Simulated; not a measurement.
# ZnP₂H₄O₄ seen along its three axes

ZnP₂H₄O₄ (space group Pmma, No. 51), a = 6.444 Å, b = 5.370 Å and c = 7.313 Å. This is the relaxed structure, by PBEsol.

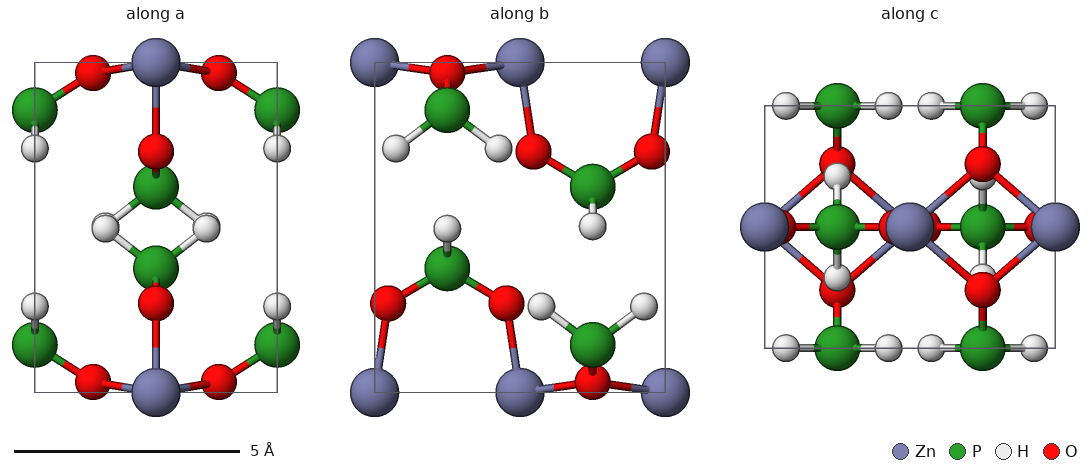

All three outlines are rectangles: b and c (5.37 by 7.31 Å) down a, a and c (6.44 by 7.31 Å) down b and a and b (6.44 by 5.37 Å) down c.

Atoms that lie behind one another merge in such a view: the 32 balls drawn show at 22 places down a, 22 places down b and 29 places down c.

Whether ZnP₂H₄O₄ takes this structure at room conditions isn't tested here.

Cost of the run (cell relaxation, PBEsol, ZnP2H4O4, 22 atoms, k-mesh 4×5×4, cutoff 420 eV): 6 min of wall time on 1 thread of Arm Neoverse V2, shared host.
